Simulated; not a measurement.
# TiH: energies, forces and stress near the listed structure

A set of self-consistent runs on TiH under further strains and shifts, swapped elements, distortions that keep the symmetry, to map its energy surface near the listed cell.

Program: an electronic-structure code. Level of theory: DFT PBE, scalar-relativistic, plane waves, PAW. These are calculated values, not measurements.

### Step 1. The structure to begin with

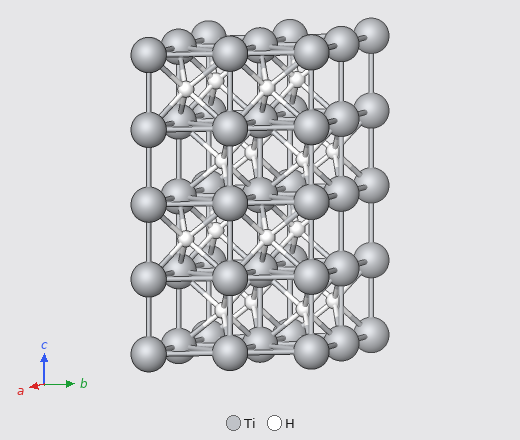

The starting structure, seen slightly off an axis (titanium light grey, hydrogen white). 2×2×2 cells are drawn. Atoms on the faces are drawn again on the opposite ones.

As a file:

```cif
data_structure
_symmetry_space_group_name_H-M 'P6_3/mmc'
_symmetry_Int_Tables_number 194
_cell_length_a 2.8776
_cell_length_b 2.8776
_cell_length_c 5.2633
_cell_angle_alpha 90.000
_cell_angle_beta 90.000
_cell_angle_gamma 120.000
_cell_volume 37.74
loop_
_atom_site_label
_atom_site_type_symbol
_atom_site_symmetry_multiplicity
_atom_site_Wyckoff_symbol
_atom_site_fract_x
_atom_site_fract_y
_atom_site_fract_z
_atom_site_occupancy
Ti1 Ti 2 a 0.00000 0.00000 0.00000 1
H1 H 2 c 0.66667 0.33333 0.75000 1
```

The structure comes from the Materials Project (structure only).

### Step 2. Substitution of an element, cell strained: Ti → Zn, first probe

What differs from the listed cell: Zn takes all sites of Ti, and lengths are scaled by 0.881 as a first guess of the size; strain xx, yy, zz, yz, xz, xy = +3.2, +3.2, +3.2, +0.0, +0.0, +0.0 %.

input.yaml

```yaml
crystal:
  lattice:
    - [2.6156009824, 0.0, 0.0]
    - [-1.3078004912, 2.2651768969, 0.0]
    - [0.0, 0.0, 4.7841136286]
  atoms:
    - { symbol: Zn, position: [0.0, 0.0, 0.0] }
    - { symbol: Zn, position: [0.0, 0.0, 0.5] }
    - { symbol: H, position: [0.66666667, 0.33333333, 0.75] }
    - { symbol: H, position: [0.33333333, 0.66666667, 0.25] }
basis:
  ecutwfc: 420
kpoints:
  mp_grid: { grid: [9, 9, 4] }
hamiltonian:
  xc: pbe
scf:
  occupations: { method: gaussian, width: 0.1 }
output:
  forces: true
  stress: true
  eigenvalues: true
```

Run with:

```sh
$ dft run input.yaml --threads 1 --pin off --max-ram 1331MiB --backend cpu --events-out ev --progress --plain --runs-dir out
```

The program printed (excerpt; [...] marks lines left out):

```text
[...]
SCF converged after 6 iterations
Free energy (F): -6666.291466 eV
[...]
E sigma→0 (E₀):  -6666.288995 eV
Entropy (-TS):   -0.004942 eV (-1.235 meV/atom)
Fermi energy:    13.889165 eV
[...]
--- Forces (eV/Å), atoms counted from 1 ---
  atom   1  Zn     0.00000000    -0.00000000     0.00000000
  atom   2  Zn     0.00000000     0.00000000     0.00000000
  atom   3  H      0.00000000     0.00000000     0.00000000
  atom   4  H     -0.00000000    -0.00000000     0.00000000
[...]
--- Stress (GPa, compression-positive) ---
       39.701274       0.000000       0.000000
        0.000000      39.701274       0.000000
        0.000000       0.000000      72.009575
  P = ⅓ Tr σ = 50.4707 GPa (504.707 kbar)
--- Band table (eV; the first three rows and the last of 36) ---
  k-point 0: bands = ["-0.4988", "4.5901", "4.6146", "4.6416", "5.5093", "5.5093", "5.6882", "5.6882", "5.7690", "5.7690", "6.4003", "6.4003", "10.2273", "24.0848", "25.0466", "26.3652", "29.3769"]
[...]
```

Run time: 2.5 s. Hardware: 1 thread of an x86-64 CPU, shared host; peak memory 0.31 GiB.

### Step 3. Substitution of an element, cell strained: Ti → Zn

input.yaml, as its differences from that of step 2:

```diff
@@ -13,3 +13,3 @@
 kpoints:
-  mp_grid: { grid: [9, 9, 4] }
+  mp_grid: { grid: [18, 18, 10] }
 hamiltonian:
@@ -22 +22,2 @@
   eigenvalues: true
+  populations: true
```

Run with:

```sh
$ dft run input.yaml --threads 1 --pin off --max-ram 1331MiB --backend cpu --events-out ev --progress --plain --runs-dir out
```

The program printed (excerpt; [...] marks lines left out):

```text
Warning: RAYON_NUM_THREADS=1 ignored (pool sized by the plan → 1); use --threads N
[...]
Pseudopotentials: kind: paw
Pseudopotential: Zn, paw, valence charge 12, recommended cutoff 420 eV (normal), Zn.paw
Pseudopotential: H, paw, valence charge 1, recommended cutoff 420 eV (normal), H.paw
Functional definition: PBE
[...]
Crystal: 4 atoms, lattice volume = 28.345 Å³
Basis set: ecut = 420 eV, 561 PW (Γ), exchange–correlation on 36×36×64 points (8 copies of the dense FFT grid, shifted against one another)
Bands: 17, of which v1, the nominal top of the filled ones, is band 13 counted from 1 (12 counted from 0)
Symmetry: 24 space group operations
Space group: P63/mmc (ITA 194), of the structure as read, at distance tolerance 3.0e-5 Å
k-points: 222 of 3240
[...]
SCF iter   1: F=—  HF=-6666.284975 eV  |F-HF|=—  |Δ(HF+E_count)|=         —  Δρ=7.07e-3  dr2=6.10e-3  ethr=1.77e-3  ⟨swp⟩=5.3  Hψ=18238  notcnv=0
[...]
E sigma→0 (E₀):  -6666.282710 eV
Entropy (-TS):   -0.004655 eV (-1.164 meV/atom)
Fermi energy:    14.084142 eV
[...]
--- Forces (eV/Å), atoms counted from 1 ---
  atom   1  Zn     0.00000000     0.00000000    -0.00000000
  atom   2  Zn     0.00000000     0.00000000     0.00000000
  atom   3  H      0.00000000     0.00000000     0.00000000
  atom   4  H     -0.00000000    -0.00000000     0.00000000
[...]
--- Stress (GPa, compression-positive) ---
       44.019839       0.000000       0.000000
        0.000000      44.019839       0.000000
        0.000000       0.000000      63.751089
  P = ⅓ Tr σ = 50.5969 GPa (505.969 kbar)
--- Band table (eV; the first three rows and the last of 222) ---
  k-point 0: bands = ["-0.4967", "4.5916", "4.6220", "4.6372", "5.5086", "5.5086", "5.6874", "5.6874", "5.7718", "5.7718", "6.4031", "6.4031", "10.2279", "24.0904", "25.0505", "26.3662", "29.3796"]
[...]
--- Löwdin populations: 4 sites ---
  site symbol       q [e]
     0     Zn     11.1866
     1     Zn     11.1866
     2      H      1.4678
     3      H      1.4678
  spilling = 0.026583 (of n_electrons = 26.000000)
```

It took 15 s on 1 thread of an x86-64 CPU, shared host; peak memory 0.38 GiB.

Site by site:

| atom | Löwdin electrons |
| --- | --- |
| Zn1 | 11.19 |
| Zn2 | 11.19 |
| H3 | 1.47 |
| H4 | 1.47 |

The Löwdin counts miss 0.69 of the 26 electrons, which the atomic orbitals do not span, so they are no charges.

### Step 4. A distortion that keeps the symmetry

The change: strain xx, yy, zz, yz, xz, xy = -5.9, -5.9, +3.1, +0.0, +0.0, +0.0 %.

input.yaml

```yaml
crystal:
  lattice:
    - [2.7069409339, 0.0, 0.0]
    - [-1.3534704669, 2.3442796152, 0.0]
    - [0.0, 0.0, 5.4248771258]
  atoms:
    - { symbol: Ti, position: [0.0, 0.0, 0.0] }
    - { symbol: Ti, position: [0.0, 0.0, 0.5] }
    - { symbol: H, position: [0.66666667, 0.33333333, 0.75] }
    - { symbol: H, position: [0.33333333, 0.66666667, 0.25] }
basis:
  ecutwfc: 420
kpoints:
  mp_grid: { grid: [18, 18, 8] }
hamiltonian:
  xc: pbe
scf:
  occupations: { method: gaussian, width: 0.1 }
output:
  forces: true
  stress: true
  eigenvalues: true
```

Run with:

```sh
$ dft run input.yaml --threads 1 --pin off --max-ram 1331MiB --backend cpu --events-out ev --progress --plain --runs-dir out
```

The program printed (excerpt; [...] marks lines left out):

```text
Warning: RAYON_NUM_THREADS=1 ignored (pool sized by the plan → 1); use --threads N
[...]
[... 1 set-up line as earlier in the session ...]
Pseudopotential: Ti, paw, valence charge 12, recommended cutoff 420 eV (normal), Ti.paw
[... 2 set-up lines as earlier in the session ...]
[...]
Crystal: 4 atoms, lattice volume = 34.425 Å³
Basis set: ecut = 420 eV, 673 PW (Γ), exchange–correlation on 40×40×80 points (8 copies of the dense FFT grid, shifted against one another)
Bands: 17, of which v1, the nominal top of the filled ones, is band 13 counted from 1 (12 counted from 0)
[... 1 set-up line as earlier in the session ...]
Space group: P63/mmc (ITA 194), of the structure as read, at distance tolerance 3.3e-5 Å
k-points: 185 of 2592
[...]
SCF iter   1: F=—  HF=-5031.376544 eV  |F-HF|=—  |Δ(HF+E_count)|=         —  Δρ=4.89e-3  dr2=4.33e-3  ethr=1.77e-3  ⟨swp⟩=4.1  Hψ=13147  notcnv=0
[...]
SCF converged after 6 iterations
Free energy (F): -5031.377385 eV
[...]
E sigma→0 (E₀):  -5031.370331 eV
Entropy (-TS):   -0.014108 eV (-3.527 meV/atom)
Fermi energy:    14.930760 eV
[...]
--- Forces (eV/Å), atoms counted from 1 ---
  atom   1  Ti     0.00000000     0.00000000     0.00000000
  atom   2  Ti     0.00000000    -0.00000000     0.00000000
  atom   3  H     -0.00000000     0.00000000     0.00000000
  atom   4  H      0.00000000    -0.00000000     0.00000000
[...]
--- Stress (GPa, compression-positive) ---
       22.568607      -0.000000       0.000000
        0.000000      22.568607       0.000000
        0.000000       0.000000      -3.946489
  P = ⅓ Tr σ = 13.7302 GPa (137.302 kbar)
--- Band table (eV; the first three rows and the last of 185) ---
  k-point 0: bands = ["-41.7874", "-41.6852", "-18.4902", "-17.7099", "-17.5178", "-17.5178", "-17.4584", "-17.4584", "4.9212", "8.3612", "11.6379", "12.9406", "15.4954", "15.4954", "16.0072", "16.0072", "17.0610"]
[...]
```

Wall time 9.6 s (1 thread of an x86-64 CPU, shared host); peak memory 0.4 GiB.

### Step 5. A distortion that keeps the symmetry

The change: strain xx, yy, zz, yz, xz, xy = +2.4, +2.4, +5.4, +0.0, +0.0, +0.0 %.

input.yaml, as its differences from that of step 4:

```diff
@@ -2,5 +2,5 @@
   lattice:
-    - [2.7069409339, 0.0, 0.0]
-    - [-1.3534704669, 2.3442796152, 0.0]
-    - [0.0, 0.0, 5.4248771258]
+    - [2.9456363208, 0.0, 0.0]
+    - [-1.4728181603, 2.5509958841, 0.0]
+    - [0.0, 0.0, 5.5456697231]
   atoms:
@@ -22 +22,5 @@
   eigenvalues: true
+  write_density: true
+  write_potential: true
+  elf: true
+  volumetric_format: npy
```

Run with:

```sh
$ dft run input.yaml --threads 1 --pin off --max-ram 1331MiB --backend cpu --events-out ev --progress --plain --runs-dir out
```

The program printed:

```text
Warning: RAYON_NUM_THREADS=1 ignored (pool sized by the plan → 1); use --threads N
Engine: dft, x86_64-unknown-linux-gnu
[... 4 set-up lines as earlier in the session ...]
  parameter kappa = 0.804
  parameter beta = 0.06672455060314922
  exchange = pbe_x(kappa = kappa, mu = beta*pi^2/3)
  correlation = pbe_c(beta = beta)
Crystal: 4 atoms, lattice volume = 41.672 Å³
Basis set: ecut = 420 eV, 811 PW (Γ), exchange–correlation on 40×40×80 points (8 copies of the dense FFT grid, shifted against one another)
Bands: 17, of which v1, the nominal top of the filled ones, is band 13 counted from 1 (12 counted from 0)
[... 1 set-up line as earlier in the session ...]
Space group: P63/mmc (ITA 194), of the structure as read, at distance tolerance 3.5e-5 Å
k-points: 185 of 2592
Non-local potential: Ti, projectors of the file, l = 0: 3, l = 1: 2, l = 2: 3, l = 3: 1
Non-local potential: H, projectors of the file, l = 0: 2, l = 1: 1
PAW form: soft (Blöchl's): semilocal exchange-correlation on the pseudo side does not see the compensation charge
PAW one-centre angular grid: Ti, 590 points (default); XC on 64 Gauss nodes
PAW one-centre angular grid: H, 110 points (default); XC on 64 Gauss nodes
Initial density: superposition of atomic densities (neutral atoms: chi_scale 0, normalization atom), corrected by the library's trained network
Initial wavefunctions: pseudopotential atomic-orbital guess
Functional: x = pbe(κ = 0.804, μ = 0.2195149727645171), c = pbe(β = 0.06672455060314922)
SCF iter   1: F=—  HF=-5031.512869 eV  |F-HF|=—  |Δ(HF+E_count)|=         —  Δρ=5.06e-3  dr2=6.45e-3  ethr=1.77e-3  ⟨swp⟩=4.0  Hψ=12547  notcnv=0
preconditioner: auto → Kerker (q_TF=auto, 2.522 Å⁻¹)  [metal: Δε(μ)=0.005 eV  Ē_g=4.349 eV  σ=0.100 eV  W_gap=0.03  n_scr=10 (ndim 8)  ℏωp=18.2 eV  f_vac=0.000  D(μ)=3.04/eV (n_scr^D=36)]
SCF iter   2: F=—  HF=-5031.512136 eV  |F-HF|=—  |Δ(HF+E_count)|=   7.33e-4  Δρ=2.06e-3  dr2=9.28e-4  ethr=2.48e-5  ⟨swp⟩=2.6  Hψ=6127  notcnv=0
SCF iter   3: F=—  HF=-5031.512524 eV  |F-HF|=—  |Δ(HF+E_count)|=   3.87e-4  Δρ=5.79e-4  dr2=8.92e-5  ethr=3.57e-6  ⟨swp⟩=2.3  Hψ=4405  notcnv=0
SCF iter   4: F=—  HF=-5031.512543 eV  |F-HF|=—  |Δ(HF+E_count)|=   1.87e-5  Δρ=1.17e-4  dr2=4.98e-6  ethr=3.43e-7  ⟨swp⟩=2.0  Hψ=3811  notcnv=0
SCF iter   5: F=—  HF=-5031.512543 eV  |F-HF|=—  |Δ(HF+E_count)|=   1.35e-7  Δρ=2.58e-5  dr2=2.33e-7  ethr=1.92e-8  ⟨swp⟩=2.1  Hψ=3897  notcnv=0
SCF iter   6: F=-5031.512543 eV  HF=-5031.512543 eV  |F-HF|=3.95e-9  |Δ(HF+E_count)|=   7.12e-8  Δρ=6.31e-6  dr2=1.69e-8  ethr=3.85e-10  ⟨swp⟩=6.5  Hψ=15191  notcnv=0
SCF 1 converged in 6 iterations: F = -5031.512543 eV  dr2 = 1.69e-8
SCF converged after 6 iterations
Free energy (F): -5031.512543 eV
Harris-Foulkes:  -5031.512543 eV  (|F-HF|=3.95e-9)
Internal energy: -5031.497940 eV  (E = F + TS)
E sigma→0 (E₀):  -5031.505242 eV
Entropy (-TS):   -0.014602 eV (-3.651 meV/atom)
Fermi energy:    11.943705 eV
--- Per-component energies (eV) ---
  E_band       = -346.459055
  E_kinetic    = 571.424197
  E_local      = -1783.323467  (includes V_loc(G=0)·N_el)
  E_nonlocal   = 21.208065
  E_hartree    = 727.968312
  E_xc         = -212.608250
  E_vxc        = -266.813777  (∫ρ·V_xc dr)
  E_paw        = -2097.383122  (= ΣΔE_a)
  E_vpaw       = -344.893117  (= ΣTr[D̂ρ^β])
  E_aug_tail   = -0.001877  (compensation charges beyond the density's cutoff)
  E_ewald      = -2258.781798
  E_smearing   = -0.014602  (= −TS)
  E_closure    = -0.000000  (closes the sum)
  Σ components = -5031.512543   (vs F -5031.512543, Δ=0.00e0)
--- Forces (eV/Å), atoms counted from 1 ---
  atom   1  Ti    -0.00000000     0.00000000    -0.00000000
  atom   2  Ti     0.00000000     0.00000000     0.00000000
  atom   3  H      0.00000000     0.00000000     0.00000000
  atom   4  H     -0.00000000    -0.00000000     0.00000000
  max |Σ_I F_I| component: 2.89e-19 eV/Å
--- Stress (GPa, compression-positive) ---
       -8.490041      -0.000000       0.000000
       -0.000000      -8.490041       0.000000
        0.000000       0.000000     -13.727601
  P = ⅓ Tr σ = -10.2359 GPa (-102.359 kbar)
--- Band table (eV; the first three rows and the last of 185) ---
  k-point 0: bands = ["-45.0096", "-44.9356", "-21.5405", "-21.0431", "-21.0431", "-20.9927", "-20.9927", "-20.9551", "2.8682", "6.1381", "9.0681", "10.4584", "12.3676", "12.3676", "12.8937", "12.8937", "13.3953"]
  k-point 1: bands = ["-45.0068", "-44.9385", "-21.5190", "-21.0412", "-21.0412", "-20.9946", "-20.9946", "-20.9781", "2.9495", "5.8848", "9.3162", "10.4947", "12.3866", "12.3866", "12.8724", "12.8724", "13.4453"]
  k-point 2: bands = ["-44.9989", "-44.9465", "-21.4573", "-21.0435", "-21.0357", "-21.0357", "-21.0001", "-21.0001", "3.1889", "5.3195", "9.8379", "10.5819", "12.4411", "12.4411", "12.8125", "12.8125", "13.5907"]
  k-point 184: bands = ["-44.8923", "-44.8923", "-21.3433", "-21.3433", "-21.3387", "-21.3387", "-21.1645", "-21.1645", "6.6181", "6.6181", "10.5333", "10.5333", "12.6048", "12.6048", "12.6390", "12.6390", "12.8676"]
```

It took 17 s on 1 thread of an x86-64 CPU, shared host; peak memory 0.41 GiB.

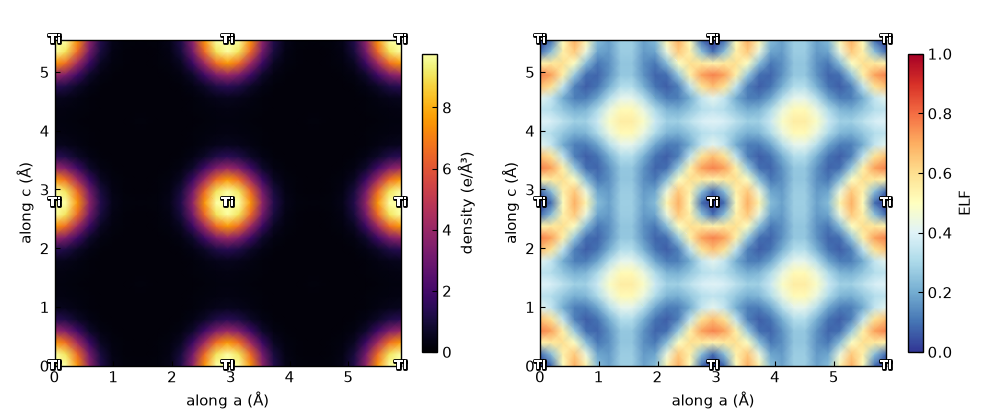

Density (left) and ELF (right) in a lattice plane of the grid's cell (edges 2.95 and 5.55 Å, at 0.000 of the third edge), which holds Ti. Only atoms in the plane are labelled. Both are smooth fields of the valence electrons: close to the nuclei they are not physical.

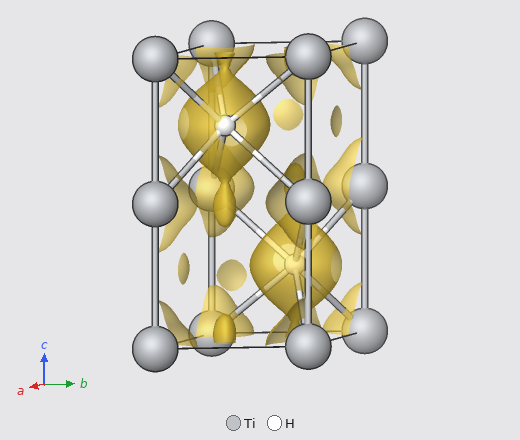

Surface of ELF = 0.48, drawn in one cell.

Maxima of ELF outside the ion cores: 1.00 at H; 0.54 between the atoms, 1.6 Å from H.

### Step 6. Summary of results

```
step                                                case  energy (meV/atom)  pressure (GPa)  largest force (eV/Å)  gap on the mesh (eV)
   3  substitution of an element, cell strained: Ti → Zn                n/a            50.6                  0.00                  0.00
   4                a distortion that keeps the symmetry               +0.0            13.7                  0.00                  0.00
   5                a distortion that keeps the symmetry              -33.7           -10.2                  0.00                  0.00
```

Energies are counted from step 4, with the smearing taken to zero. Other atoms or functionals have another zero of energy (n/a). A gap of 0.00 means none on the mesh at this level.

What this shows: The distorted cells of the listed formula and level show no gap on the mesh.
